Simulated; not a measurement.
# The substitutional impurity Br_F in YF3 (Pnma) at charge 0, part 2 of 2

Aim: the structure, spin and electronic states of Br_F in YF3 (Pnma) with charge 0. The model is a cell of 64 host atoms with 1 F taken out and 1 Br put in.

Plane-wave PAW DFT, PBEsol; relaxation and single points of a defect supercell.

So far: Set-up; Geometry, PBEsol.

## Step 3: Single point

Level of this step: plane-wave PAW DFT, PBEsol; single point of a neutral defect supercell on the structure relaxed with PBEsol.

Defect states can disperse in a cell of this size, so the energy is taken again at a 2×2×2 shifted mesh, on the relaxed structure. This run also reports how far each state near the gap is spread.

The sampling is now a 2×2×2 shifted mesh.

The input, q0.point/input.yaml:

```yaml
crystal:
  checkpoint: "../q0.relax.run"
  host: checkpoint
basis:
  ecutwfc: 420
  xc_grid: 2
hamiltonian:
  xc: pbesol
kpoints:
  mp_grid: { grid: [2, 2, 2], shift: [0.5, 0.5, 0.5] }
scf:
  occupations: { method: fermi_dirac, width: 0.01 }
  max_iter: 80
output:
  forces: true
  eigenvalues: true
  charged_corrections:
    epsilon: [2.82, 2.74, 2.68]
    static_epsilon: [10.04, 9.91, 15.72]
    defect_position: [0.614101, 0.449042, 0.689005]
  eigenstates: { localisation: true }
  populations: true
  band_densities: [{ bands: [v1, v1] }, { bands: [c1, c1] }]
  write_density: true
  write_potential: true
  volumetric_format: npy
  elf: true
checkpoint:
  read: "../q0.relax.run"
  write: "../q0.point.run"
  compress: false
  write_wavefunctions: false
  write_every: 100000
```

Started as:

```bash
dft run input.yaml --threads 4 --pin off --max-ram 7536MiB --backend cpu --events-out ev --progress --plain --runs-dir out
```

Numbers of over 12 decimals in the logs are rounded to 6 here.

The log of the run:

```text
[...]
crystal.checkpoint: the structure is that of <dir>, a `relax` run, at its step 7: its result, under pbesol at a charge of 0 e; 64 atoms read, 0 with a starting moment; crystal.structure_sha256 for this input is
[...]
Crystal: 64 atoms, lattice volume = 756.720 Å³
Basis set: ecut = 420 eV, 14795 PW (Γ), exchange–correlation on 128×128×120 points (8 copies of the dense FFT grid, shifted against one another)
Bands: 320, of which v1, the nominal top of the filled ones, is band 256 counted from 1 (255 counted from 0)
Symmetry: 1 space group operations
[...]
k-points: 4 of 8 (time reversal used)
[...]
Stability of the state it starts from, as read at its close in the unpolarized treatment: not read negative (Ritz values of 1 − χ₀K, real part plus size of imaginary part, from 1.1 to 1.7, by its mixing steps under no symmetry)
[...]
iter 1 solved again at ethr=5.71e-8 eV; its pass at ethr=3.10e-3 eV (dr2=2.92e-4 eV) is discarded
[...]
SCF iter   3: F=-101207.402458 eV  HF=-101207.402458 eV  |F-HF|=3.54e-9  |Δ(HF+E_count)|=   3.90e-7  Δρ=3.86e-6  dr2=5.54e-8  ethr=1.95e-11  ⟨swp⟩=10.0  Hψ=8147  notcnv=0
SCF 1 converged in 3 iterations: F = -101207.402458 eV  dr2 = 5.54e-8
[...]
SCF converged after 3 iterations
Free energy (F): -101207.402458 eV
[...]
Internal energy: -101207.402458 eV  (E = F + TS)
E sigma→0 (E₀):  -101207.402458 eV
Fermi energy:    10.251338 eV
[...]
--- Forces (eV/Å), atoms counted from 1 ---
  atom   1  Y      0.00102732    -0.00123875    -0.00243397
  atom   2  Y      0.00326942     0.00092713    -0.00157502
  [... 19 atoms left out ...]
  atom  22  F     -0.00387650     0.00106554    -0.00020688
  [... 5 atoms left out ...]
  atom  28  F     -0.00012881     0.00098637     0.00102005
  [... 7 atoms left out ...]
  atom  36  Y      0.00387937    -0.00290525     0.00093634
  atom  37  Y      0.00010402    -0.00517804     0.00004281
  [... 2 atoms left out ...]
  atom  40  Y      0.00007238     0.00196629     0.00105235
  [... 1 atom left out ...]
  atom  42  F      0.00054934    -0.00107928    -0.00070383
  [... 4 atoms left out ...]
  atom  47  F      0.00133791     0.00193683     0.00051704
  [... 3 atoms left out ...]
  atom  51  F      0.00066793     0.00149608     0.00030691
  [... 6 atoms left out ...]
  atom  58  Br    -0.00309567     0.00407782     0.00036722
  [... 1 atom left out ...]
  atom  60  F     -0.00095279    -0.00005980     0.00133133
  [... 4 atoms left out ...]
  max |Σ_I F_I| component: 4.96e-5 eV/Å
--- Band table (eV) ---
[...]
[... further k-points left out ...]
--- Löwdin populations: 64 sites ---
  site symbol       q [e]
     0      Y      9.6279
     1      Y      9.6237
  [... 19 atoms left out ...]
    21      F      7.4352
  [... 5 atoms left out ...]
    27      F      7.4247
  [... 7 atoms left out ...]
    35      Y      9.7296
    36      Y      9.7845
  [... 2 atoms left out ...]
    39      Y      9.7666
  [... 1 atom left out ...]
    41      F      7.4467
  [... 4 atoms left out ...]
    46      F      7.4469
  [... 3 atoms left out ...]
    50      F      7.4586
  [... 6 atoms left out ...]
    57     Br      6.8757
  [... 1 atom left out ...]
    59      F      7.4411
  [... 4 atoms left out ...]
  spilling = 0.002749 (of n_electrons = 512.000000)
--- Band densities, each state counted as filled ---
  window                                       electrons  max residual (eV)  cut levels
  bands: [v1, v1]                               2.000000             2.7e-9           0
  bands: [c1, c1]                               2.000000             1.2e-4           0
```

The job ended after 62 s (4 threads of Arm Neoverse V2, shared host; peak memory 4.3 GiB; 4.1 min of CPU time).

Under PBEsol at a 2×2×2 shifted mesh the largest force component on this structure is 0.01 eV/Å.

From eigenstates.tsv, first k-point; energies on the run's zero. The participation number counts the atoms that a state is spread over, of 64; bands count from 0.

```
spin  band  energy (eV)  occupation  participation  largest share on  share
both   250        5.770        2.00           21.9               F24   0.08
both   251        5.821        2.00           10.3               F29   0.22
both   252        5.843        2.00            7.1               F14   0.26
both   253        6.686        2.00            3.8              Br58   0.49
both   254        7.021        2.00            3.0              Br58   0.56
both   255        7.219        2.00            2.9              Br58   0.56
both   256       13.278        0.00            4.0               Y40   0.48
both   257       13.626        0.00            9.9               Y36   0.29
both   258       13.722        0.00           22.9               Y37   0.11
both   259       13.777        0.00           16.4               Y36   0.17
both   260       13.873        0.00           18.2                Y1   0.16
```

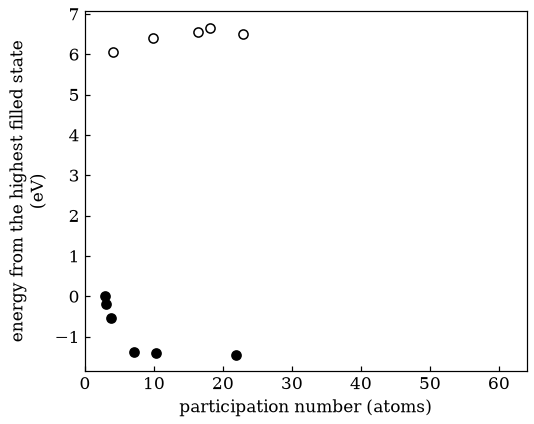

States next to the filling edge at the first k-point: energy against spread. Filled marks are occupied, open marks empty.

Under PBEsol at the first k-point of a 2×2×2 shifted mesh, the highest filled state is spread over 3 of 64 atoms, and the lowest empty one, 6.06 eV above it, is spread over 4 of 64 atoms.

Löwdin populations of the atoms near the centre, and their excess over far atoms of the same element, which can also hold differences between inequivalent host sites (the log counts sites from 0):

| atom | distance from the centre (Å) | electrons | excess |
| --- | --- | --- | --- |
| Br58 | 0.51 | 6.876 | - |
| Y36 | 2.41 | 9.730 | 0.082 |
| F47 | 2.53 | 7.447 | 0.020 |
| Y37 | 2.59 | 9.785 | 0.137 |
| F22 | 2.62 | 7.435 | 0.008 |
| Y40 | 2.62 | 9.767 | 0.119 |
| F28 | 2.66 | 7.425 | -0.002 |
| F42 | 2.70 | 7.447 | 0.020 |

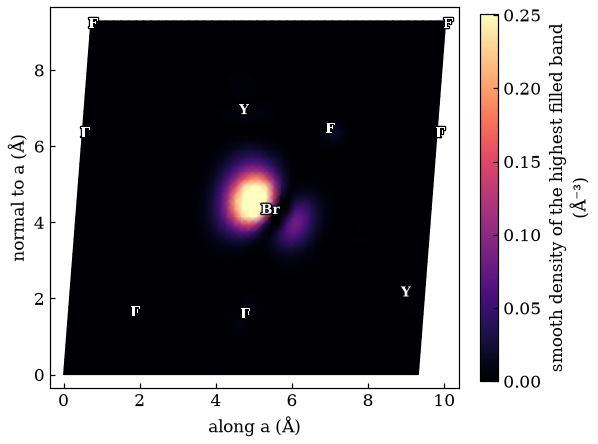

Smooth density of the highest filled band in the ab plane at fractional z = 0.689, through the centre, with atoms of Y and F and Br within 0.45 Å of it.

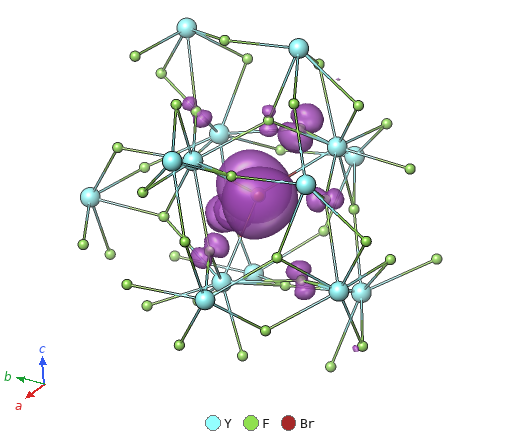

Surface of smooth density of the highest filled band = 0.046 Å⁻³, which holds about 70 % of the integral of its size. Atoms within 5.5 Å of the centre are drawn.

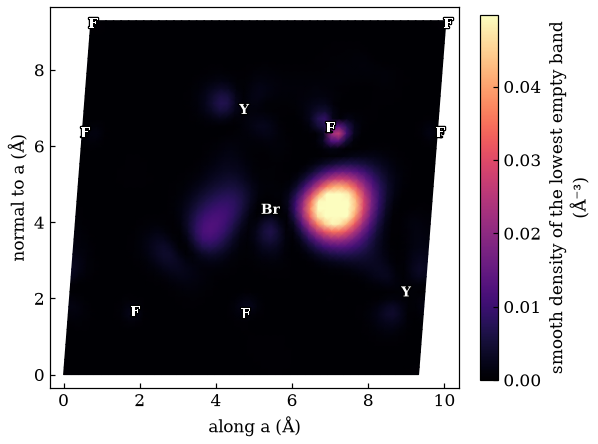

Smooth density of the lowest empty band in the ab plane at fractional z = 0.689, through the centre, with atoms of Y and F and Br within 0.45 Å of it.

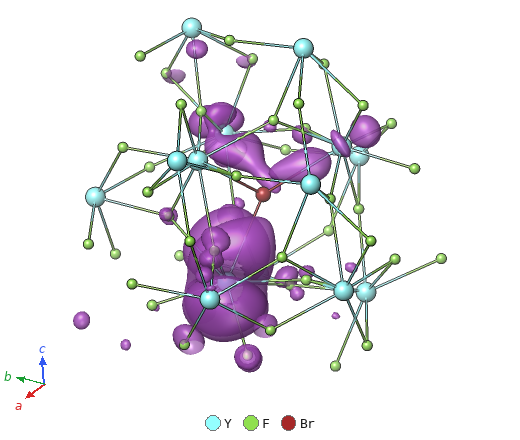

Surface of smooth density of the lowest empty band = 0.014 Å⁻³, which holds about 70 % of the integral of its size. Atoms within 5.5 Å of the centre are drawn.

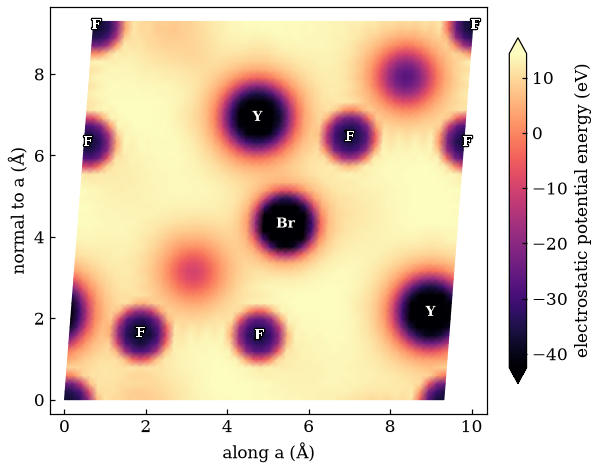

Electrostatic potential energy in the ab plane at fractional z = 0.689, through the centre, with atoms of Y and F and Br within 0.45 Å of it. With pseudopotentials it is smooth inside the atoms' cores, unlike the true potential.

## Step 4: A twin run

The first relaxation is repeated from another random start, with a change in its input.

The input, q0.try0/input.yaml:

```yaml
crystal:
  lattice:
    - [6.33103595, 6.83936158, 0.0]
    - [-6.33103595, 6.83936158, 0.0]
    - [0.0, 0.0, 4.36903083]
  atoms:
    - { symbol: "Y", position: [0.19045052, 0.55954948, 0.93865484] }
    - { symbol: "Y", position: [0.69045052, 0.05954948, 0.93865484] }
    - { symbol: "Y", position: [0.05954948, 0.19045052, 0.43865484] }
    - { symbol: "Y", position: [0.55954948, 0.69045052, 0.43865484] }
    - { symbol: "Y", position: [0.44045052, 0.30954948, 0.56134516] }
    - { symbol: "Y", position: [0.94045052, 0.80954948, 0.56134516] }
    - { symbol: "Y", position: [0.30954948, 0.94045052, 0.06134516] }
    - { symbol: "Y", position: [0.80954948, 0.44045052, 0.06134516] }
    - { symbol: F, position: [0.30095837, 0.13589913, 0.3780092] }
    - { symbol: F, position: [0.80095837, 0.63589913, 0.3780092] }
    - { symbol: F, position: [0.44904163, 0.11410087, 0.8780092] }
    - { symbol: F, position: [0.94904163, 0.61410087, 0.8780092] }
    - { symbol: F, position: [0.36410087, 0.69904163, 0.1219908] }
    - { symbol: F, position: [0.86410087, 0.19904163, 0.1219908] }
    - { symbol: F, position: [0.38589913, 0.55095837, 0.6219908] }
    - { symbol: F, position: [0.88589913, 0.05095837, 0.6219908] }
    - { symbol: F, position: [0.38655222, 0.86344778, 0.58945129] }
    - { symbol: F, position: [0.88655222, 0.36344778, 0.58945129] }
    - { symbol: F, position: [0.36344778, 0.38655222, 0.08945129] }
    - { symbol: F, position: [0.86344778, 0.88655222, 0.08945129] }
    - { symbol: F, position: [0.13655222, 0.11344778, 0.91054871] }
    - { symbol: F, position: [0.63655222, 0.61344778, 0.91054871] }
    - { symbol: F, position: [0.11344778, 0.63655222, 0.41054871] }
    - { symbol: F, position: [0.61344778, 0.13655222, 0.41054871] }
    - { symbol: F, position: [0.11410087, 0.94904163, 0.3780092] }
    - { symbol: F, position: [0.61410087, 0.44904163, 0.3780092] }
    - { symbol: F, position: [0.13589913, 0.80095837, 0.8780092] }
    - { symbol: F, position: [0.63589913, 0.30095837, 0.8780092] }
    - { symbol: F, position: [0.05095837, 0.38589913, 0.1219908] }
    - { symbol: F, position: [0.55095837, 0.88589913, 0.1219908] }
    - { symbol: F, position: [0.19904163, 0.36410087, 0.6219908] }
    - { symbol: F, position: [0.69904163, 0.86410087, 0.6219908] }
  supercell: [1, 1, 2]
  defects: [{ substitution: { at: 57, symbol: Br } }]
basis:
  ecutwfc: 420
  xc_grid: 2
hamiltonian:
  xc: pbesol
kpoints:
  mp_grid: { grid: [1, 1, 1], shift: [0.25, 0.25, 0.25] }
scf:
  occupations: { method: fixed }
  max_iter: 80
output:
  forces: true
  charged_corrections:
    epsilon: [2.82, 2.74, 2.68]
    static_epsilon: [10.04, 9.91, 15.72]
    defect_position: [0.614101, 0.449042, 0.689005]
relax:
  f_tol: 0.02
  max_steps: 40
  random_displacement: { amplitude: 0.1, seed: 4015 }
```

The log of the run:

```text
[...]
Crystal: 64 atoms, lattice volume = 756.720 Å³
Basis set: ecut = 420 eV, 14795 PW (Γ), exchange–correlation on 128×128×120 points (8 copies of the dense FFT grid, shifted against one another)
Bands: 320, of which v1, the nominal top of the filled ones, is band 256 counted from 1 (255 counted from 0)
Symmetry: 1 space group operations
k-points: 1
[...]
SCF iter   1: F=—  HF=-101201.359398 eV  |F-HF|=—  |Δ(HF+E_count)|=         —  Δρ=1.71e-2  dr2=1.39e0  ethr=1.77e-3  ⟨swp⟩=5.0  Hψ=890  notcnv=0  defer=59
[...]
SCF iter   6: F=-101200.992168 eV  HF=-101200.992166 eV  |F-HF|=1.77e-6  |Δ(HF+E_count)|=   1.25e-5  Δρ=2.76e-5  dr2=5.16e-6  ethr=1.95e-9  ⟨swp⟩=5.0  Hψ=1173  notcnv=0
SCF 1 converged in 6 iterations: F = -101200.992168 eV  dr2 = 5.16e-6
[...]
relax step   1: F+E_penalty+E_count = -101200.99216790 eV  Δ(F+E_penalty+E_count) = +0.000e0 eV  max|allowed force component| = 9.174e0 eV/Å  Δτ_max = 0.0000 Å  (6 SCF iters, dr2 threshold 1.00e-5 eV, accepted)
[...]
relax step   2: F+E_penalty+E_count = -101204.98438633 eV  Δ(F+E_penalty+E_count) = -3.992e0 eV  max|allowed force component| = 1.763e0 eV/Å  Δτ_max = 0.1948 Å  (6 SCF iters, dr2 threshold 1.00e-4 eV, accepted)
[...]
relax step   5: F+E_penalty+E_count = -101207.39461558 eV  Δ(F+E_penalty+E_count) = -5.124e-2 eV  max|allowed force component| = 1.981e-1 eV/Å  Δτ_max = 0.1613 Å  (6 SCF iters, dr2 threshold 6.66e-6 eV, accepted)
[...]
relax step   7: F+E_penalty+E_count = -101207.40052725 eV  Δ(F+E_penalty+E_count) = -3.652e-4 eV  max|allowed force component| = 4.531e-3 eV/Å  Δτ_max = 0.0052 Å  (5 SCF iters, accepted)
NSCF: frozen V_eff on 1 k-points
[...]
SCF converged after 5 iterations
Free energy (F): -101207.400527 eV
[...]
Internal energy: -101207.400527 eV  (E = F + TS)
E sigma→0 (E₀):  -101207.400527 eV
Fermi energy:    7.218931 eV
[...]
--- Forces (eV/Å), atoms counted from 1 ---
  atom   1  Y     -0.00102345     0.00314927    -0.00103339
  atom   2  Y      0.00080052    -0.00205819    -0.00213011
  [... 19 atoms left out ...]
  atom  22  F     -0.00032522    -0.00053988     0.00219966
  [... 5 atoms left out ...]
  atom  28  F     -0.00027872    -0.00057512     0.00050745
  [... 7 atoms left out ...]
  atom  36  Y     -0.00209201    -0.00047109    -0.00016259
  atom  37  Y      0.00252156    -0.00086931     0.00128898
  [... 2 atoms left out ...]
  atom  40  Y     -0.00275603    -0.00087492    -0.00067577
  [... 1 atom left out ...]
  atom  42  F      0.00055290    -0.00123492    -0.00057666
  [... 4 atoms left out ...]
  atom  47  F      0.00169345     0.00043873    -0.00042231
  [... 3 atoms left out ...]
  atom  51  F     -0.00004976     0.00005275     0.00031679
  [... 6 atoms left out ...]
  atom  58  Br     0.00083469     0.00247326     0.00170733
  [... 1 atom left out ...]
  atom  60  F     -0.00153437     0.00106961    -0.00162048
  [... 4 atoms left out ...]
  max |Σ_I F_I| component: 1.43e-4 eV/Å
--- Band table (eV) ---
[...]
--- Relaxed structure (7 steps of the walk, 7 accepted, 0 SCFs on fresh bases) ---
  F+E_penalty+E_count = -101207.40052725 eV   max|allowed force component| = 4.531e-3 eV/Å
  atoms:
    - { symbol: Y, position: [0.200305, 0.558630, 0.473935] }
    - { symbol: Y, position: [0.691315, 0.063785, 0.469920] }
[...]
- { symbol: F, position: [0.630839, 0.619407, 0.452647] }
[...]
- { symbol: F, position: [0.637721, 0.303493, 0.427060] }
[...]
- { symbol: Y, position: [0.558588, 0.703681, 0.724998] }
    - { symbol: Y, position: [0.419064, 0.295661, 0.798737] }
[...]
- { symbol: Y, position: [0.817701, 0.458293, 0.481940] }
    [... 1 atom left out ...]
    - { symbol: F, position: [0.805879, 0.651383, 0.669583] }
    [... 4 atoms left out ...]
    - { symbol: F, position: [0.384143, 0.549719, 0.814080] }
    [... 3 atoms left out ...]
    - { symbol: F, position: [0.364219, 0.385128, 0.553681] }
    [... 6 atoms left out ...]
    - { symbol: Br, position: [0.654113, 0.421756, 0.721875] }
    [... 1 atom left out ...]
    - { symbol: F, position: [0.616627, 0.286029, 0.977491] }
    [... 4 atoms left out ...]
```

The job ended after 72 s (4 threads; peak memory 1.5 GiB).

The change under test: another random start. Keys that steer the run, such as step limits, occupations and the start, can differ too, as the input shows.

The steps of the relaxation:

| step | energy less that of the first step (eV) | largest force component (eV/Å) |
| --- | --- | --- |
| 1 | 0.0000 | 9.1741 |
| 2 | -3.9922 | 1.7633 |
| 3 | -5.9579 | 0.6231 |
| 4 | -6.3512 | 0.2309 |
| 5 | -6.4024 | 0.1981 |
| 6 | -6.4080 | 0.0431 |
| 7 | -6.4084 | 0.0045 |

The atoms that moved most (Å, from the sites as typed, ahead of the random displacement, the mean shift of all atoms taken out):

```
atom      dx      dy      dz  length
Br58   0.419   0.081   0.284   0.513
 Y40  -0.068   0.172  -0.429   0.467
 F50   0.307   0.106   0.266   0.420
 F60  -0.034  -0.240   0.333   0.412
 Y37  -0.054  -0.247   0.154   0.296
 F42  -0.074   0.134  -0.173   0.231
 F18   0.048  -0.042  -0.175   0.186
 F54  -0.087   0.104   0.118   0.180
```

With the change (another random start) the relaxation ends 0.000 eV below the first, level with it.

From the caveats of place-levels on the PBEsol run of this state at a 2×2×2 shifted mesh, each cut to its opening words:

- charge 0: its displacements don't fall off away from the defect: farther atoms stand 0.056 Å off the host's places

The relaxation ends 100 meV an atom lower than the displaced start, with a largest force component of 0.0045 eV/Å.

## Step 5: Results

```
charge                                                                 : 0
total moment                                                           : none, the run has no spin polarisation
energy gained in the first finished relaxation of this state as set up : 4.54 eV, from the randomly displaced start
largest displacement from the ideal sites                              : 0.51 Å
neighbours of Br58                                                     : F 2.60, Y 2.63, Y 2.65, F 2.68, F 2.69, Y 2.71 Å
move of Br58 off its site                                              : 0.51 Å
highest filled state at the first k-point                              : spread over 3 of 64 atoms
lowest empty state at the first k-point                                : 6.06 eV above it, spread over 4 of 64 atoms
```

In words: At charge 0 the cell relaxes by 4.54 eV from its start (a figure that depends in part on that start) in its first finished relaxation; after the last one (PBEsol) atoms stand up to 0.51 Å from the ideal sites; at the first k-point the highest filled state is spread over 3 of 64 atoms and the lowest empty one lies 6.06 eV above it. place-levels (PBEsol) holds charge 0 at 0 μB, and puts (+1/0) at 1.38 eV and (0/−1) at 7.53 eV above the valence top, with a gap of 7.89 eV. The energy fell by 4.542 eV from the randomly displaced start; against the sites as typed, Br58 ends farthest off, by 0.51 Å. With the change (another random start) the relaxation ends 0.000 eV below the first, level with it. Keep in mind: the images are only 8.7 Å apart; PBEsol makes the gap too small and tends to spread out bound carriers.

[Logs are printed without paths, hosts, clocks, repeated set-up lines and the standing remarks that a program may print on its own settings, such as how far it seeks lower states.]

[Hosts, paths, dates, database ids (printed as entryN), source tags and the programs' standing remarks are cut or masked in the printed files.]

[A defect's name tells the site on which it was built; relaxed atoms can leave that site.]

[For some hosts the program warned that the k-mesh of the response run may be too coarse for force constants and the static dielectric constant; such warnings are not shown here.]
